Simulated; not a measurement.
# GeS: electron bands

Four layers of GeS; a = 3.661 Å and b = 4.472 Å in the plane. The plot shows bands taken from a PBE calculation by the program (a plane-wave cutoff of 420 eV and 8 × 6 × 1 k-points). Dots are the computed points. Zero is the top of the valence band.

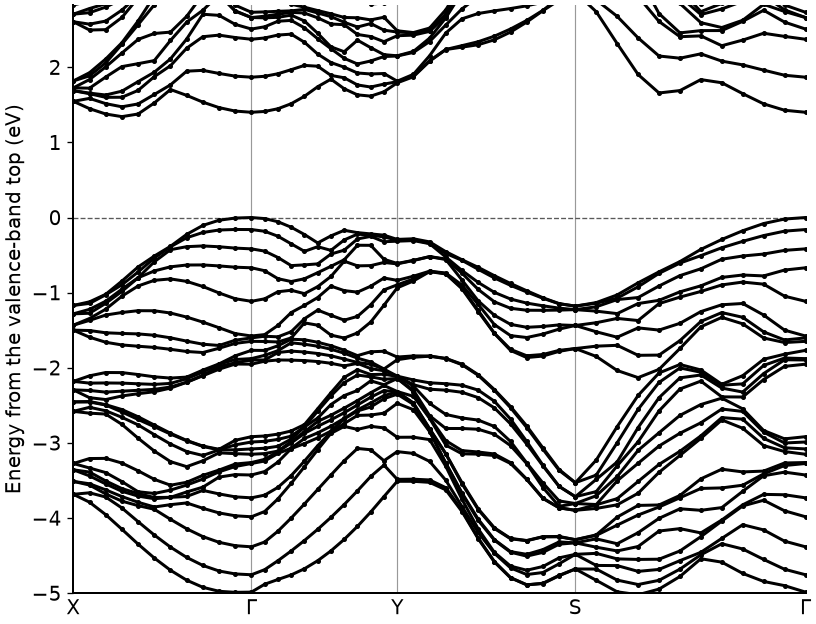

**Where on the path is the highest filled state?** At Γ.

**Where is the bottom of the conduction band?** Between X and Γ (about 27 % of the way from X).

**Is the gap on this path direct, and how large is it?** Indirect, 1.34 eV; the smallest vertical gap is 1.40 eV.

Gaps from PBE tend to fall short of measured ones, often by a third or more. The run leaves out spin–orbit coupling, which splits some of these bands by up to a few tenths of an eV.

Cost of the run (SCF and bands, PBE, GeS, 16 atoms, k-mesh 8×6×1, cutoff 420 eV): 61 s of wall time on 4 threads of Arm Neoverse V1, shared host.
